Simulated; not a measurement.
**Predicting a coupling of Nickel from a short series in isotropic strain**

How does one exchange coupling of Nickel follow strain? One row of the series is withheld as a test of the fit.

Program: an electronic-structure code. Level of theory: PBEsol; plane-wave spin-polarised DFT, collinear, PAW, exchange couplings from one run's states; PAW set soft_1. Results are calculated unless marked as measured.

## 1. Starting point

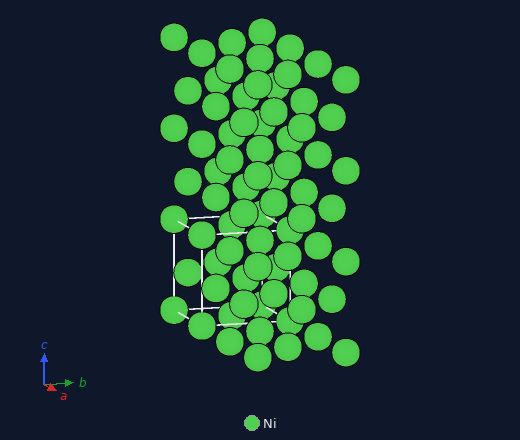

Start, viewed slightly off an axis; nickel green. 3×1×3 cells are drawn. This picture shows the conventional cell, with its axes. Some periodic images of atoms are drawn too.

## 2. The reference run

Contents of input.yaml:

```yaml
crystal:
  lattice:
    - [0.0, 1.761935, 1.761935]
    - [1.761935, 0.0, 1.761935]
    - [1.761935, 1.761935, 0.0]
  atoms:
    - { symbol: Ni, position: [0.0, 0.0, 0.0], spin: 0.7 }
magnetization:
  spin_polarized: true
kpoints:
  mp_grid: { grid: [20, 20, 20] }
  band_path:
    path:
      - [0.0, 0.0, 0.0]
      - [0.5, 0.0, 0.5]
      - [0.625, 0.25, 0.625]
      - [0.375, 0.375, 0.75]
      - [0.0, 0.0, 0.0]
      - [0.5, 0.5, 0.5]
      - [0.5, 0.25, 0.75]
    npoints: 11
hamiltonian:
  xc: pbesol
  pseudopotentials: { kind: paw, paw: { folder: soft_1 }, xc_functional: pbe }
scf:
  occupations: { method: fermi_dirac, width: 0.1 }
  lower_state_search: "off"
output:
  write_bands: true
  eigenstates:
    nscf_kmesh: { grid: [20, 20, 20] }
    top_band: c18
    exchange_couplings: { magnetic: [{ species: Ni }] }
checkpoint:
  read: ground.run
```

Launch:

```console
> dft run input.yaml --threads 4 --pin off --max-ram 8192MiB --backend cpu --events-out ev --progress --plain --runs-dir out
```

Numbers of over 12 decimals in the logs are rounded to 6 here.

Output:

```text
[...]
k-point 0 ↑: bands = [... 5 lower, 15.2113, 15.2113, 15.2113, 16.3732, 16.3732, 41.0535, 44.9205, 44.9205, ... 1 higher]
  k-point 1 ↑: bands = [... 5 lower, 15.1856, 15.2336, 15.2336, 16.3636, 16.3636, 40.7524, 43.5312, 44.6427, ... 1 higher]
  k-point 2 ↑: bands = [... 5 lower, 15.1145, 15.2938, 15.2938, 16.3414, 16.3414, 39.2965, 42.3280, 44.0944, ... 1 higher]
  k-point 255 ↓: bands = [... 5 lower, 15.1407, 15.1407, 16.9098, 18.0214, 25.4230, 25.4230, 27.6774, 28.6774, ... 1 higher]
[key lines of the parts left out:]
SCF converged after 2 iterations
Magnetization: 0.6293 μB (9.3147 up, 8.6853 down)
Free energy (F): -5804.988524 eV
Fermi energy:    17.633517 eV
```

It took 2.2 min on 4 threads of AMD EPYC 9R14 (Zen 4), shared host; peak memory 1.3 GiB; 8.8 min of CPU time.

The state is ferromagnetic, the couplings are taken by the formula for constrained moments, and E = −Σ J_ij e_i·e_j over ordered pairs of unit vectors. The series follows the Ni–Ni pairs at 2.49 Å that are the strongest in this run. The other runs scale the cell and the atoms with it by 1 + ε, without relaxing, and converge the same order anew.

## 3. The series

| strain ε (%) | J (meV) | mean-field temperature (K) | largest moment (μB) | cheapest rotation on the mesh | gap |
| --- | --- | --- | --- | --- | --- |
| -4 | 6.106 | 631 | 0.62 | not negative | none |
| -2 | 5.906 | 612 | 0.65 | not negative | none |
| -1 | 5.795 | 599 | 0.66 | not negative | none |
| 0 | 5.667 | 584 | 0.66 | not negative | none |
| +1 | ? | ? | ? | ? | ? |
| +2 | 5.466 | 558 | 0.68 | not negative | none |
| +4 | 5.303 | 536 | 0.70 | not negative | none |

The cheapest rotation is the lowest energy of a small turn of the moments; a negative one marks a state that is not the lowest by its couplings. Wanted: J at strain ε = +1 %.

## 4. The fit

J is a net of several terms, and no law is assured; as a first guess try a power of the distance, |J| ∝ d^(−n), a straight line of ln|J| against ln(1 + ε): ln|J| = a + b ln(1 + ε), with n = −b.

| x = ln(1 + ε) | y = ln\|J\| | x − x̄ | y − ȳ | fit |
| --- | --- | --- | --- | --- |
| -0.04082 | 1.809 | -0.0388 | 0.0687 | 1.811 |
| -0.02020 | 1.776 | -0.0182 | 0.0353 | 1.773 |
| -0.01005 | 1.757 | -0.00804 | 0.0164 | 1.755 |
| 0 | 1.735 | 0.00201 | -0.00596 | 1.737 |
| 0.01980 | 1.699 | 0.0218 | -0.0421 | 1.701 |
| 0.03922 | 1.668 | 0.0412 | -0.0723 | 1.666 |

With x̄ = -0.002009 and ȳ = 1.741, least squares gives b = Σ(x − x̄)(y − ȳ)/Σ(x − x̄)² = -1.801 and a = ȳ − b x̄ = 1.737. At x = 0.009950 the line gives y = 1.719, so J = 5.58 meV.

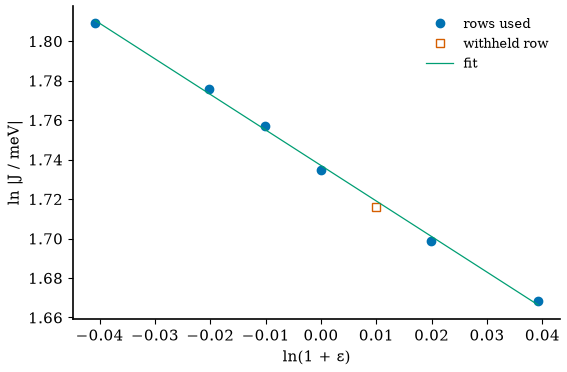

The straight-line fit, with the withheld run beside it.

## 5. Summary of results

| Property | Result |
| --- | --- |
| J predicted by the fit | 5.58 meV |
| J of the withheld run | 5.56 meV |
| mean-field temperature of the withheld run | 571 K |
| largest moment of the withheld run | 0.674 μB |
| its cheapest rotation and gap | not negative, none |

**Reading.** The fit predicts 5.58 meV, and the withheld run gave 5.56 meV: a miss of under 1 %. The line holds the rows used within 1 % of J. The mean exponent is n = 1.8; between neighbouring rows it runs from 1.6 to 2.2.

Caveats: Computed site moments are counted inside spheres whose size follows the cell. Atoms were strained with the cell and not relaxed. Temperatures are mean-field values for classical spins, which lie above the model's own transition. Against total energies, removing the moments altogether costs 34 meV a magnetic atom in free energy at this smearing and 51 meV at zero width, no more than the order of the 75 meV that disordering costs in the model, so a model of fixed moments is doubtful. The cell is a database entry; whether it is the phase that this substance takes at low temperature was not checked, so the results belong to this structure alone. The program's own search for lower states was off in the run that this rests on.

[Logs and program files are shortened in this print: banners, set-up blocks, solver, clock and traceback lines can be left out without a mark of their own.]

[Logs are printed without paths, hosts, clocks, repeated set-up lines and the standing remarks that a program may print on its own settings, such as how far it seeks lower states.]

[Hosts, paths, dates, database ids (printed as entryN), source tags and the programs' standing remarks are cut or masked in the printed files.]

[Where a cell is said to come from a database of computed structures, the database is the Materials Project.]
